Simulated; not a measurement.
# Image charges in a defect calculation: Br_F in YF₃

Br on an F site (Br_F) in YF₃ (Pnma), in a supercell of 64 atoms, by PBEsol. The same total energies are turned into formation energies twice: with the image charges screened by the host's static dielectric constant, and with no image correction.

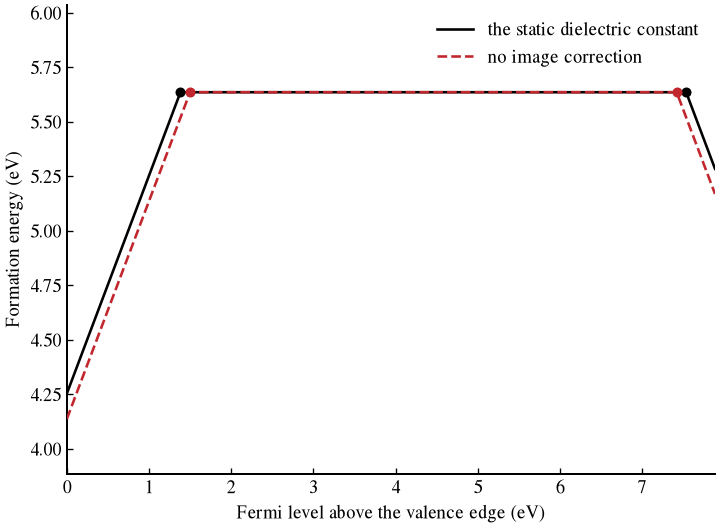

| charge state | static dielectric constant (eV) | no image correction (eV) | difference (eV) |
| --- | --- | --- | --- |
| +1 | 4.25 | 4.14 | −0.12 |
| 0 | 5.63 | 5.63 | 0.00 |
| −1 | 13.17 | 13.05 | −0.12 |

A very large dielectric constant was given, which removes the image correction; the state +1 shifts down by 0.12 eV, while the neutral one stays. ε(+1/0) moves from 1.38 to 1.50 eV above the valence edge. Energies are for the Fermi level at the valence edge, with pure elements as references.

Measured cost of this study's runs, whether or not they are used above, all on 4 threads of Arm Neoverse V2, shared host:

| run | level | formula | atoms | charge | k-mesh | cutoff | runs | wall time |
| --- | --- | --- | --- | --- | --- | --- | --- | --- |
| relaxation of atoms | PBEsol | YF3 | 64 | 0 | 1×1×1 | 420 eV | 2 | 8.1 to 46 s each |
| relaxation of atoms | PBEsol, spin-polarised | Y16BrF47 | 64 | -1 | 1×1×1 | 420 eV | 1 | 5.2 min |
| relaxation of atoms | PBEsol | Y16BrF47 | 64 | 0 | 1×1×1 | 420 eV | 1 | 77 s |
| relaxation of atoms | PBEsol, spin-polarised | Y16BrF47 | 64 | +1 | 1×1×1 | 420 eV | 1 | 3.3 min |
| relaxation of atoms | PBEsol | YF3 | 32 | 0 | 1×1×2 | 420 eV | 1 | 5.8 s |
| SCF and bands | PBEsol | YF3 | 16 | 0 | 5×4×6 | 420 eV | 2 | 48 to 49 s each |
| SCF and fields at the nuclei, from a saved state | PBEsol, spin-polarised | Y16BrF47 | 64 | -1 | 2×2×2 | 420 eV | 1 | 2.9 min |
| SCF, from a saved state | PBEsol | Y16BrF47 | 64 | 0 | 2×2×2 | 420 eV | 3 | 62 to 84 s each |
| SCF and fields at the nuclei, from a saved state | PBEsol, spin-polarised | Y16BrF47 | 64 | +1 | 2×2×2 | 420 eV | 1 | 2.5 min |
| SCF | PBEsol | YF3 | 32 | 0 | 2×2×4 | 420 eV | 1 | 8 s |
| place-levels (post-processing) | PBEsol | Y16BrF47 | 64 | 0 | – | – | 1 | 0.31 s |
| place-levels (post-processing) (altered settings) | PBEsol | Y16BrF47 | 64 | 0 | – | – | 1 | 0.31 s |

Each time is that of one step. Some steps read the files of earlier runs, which need not all be listed here.
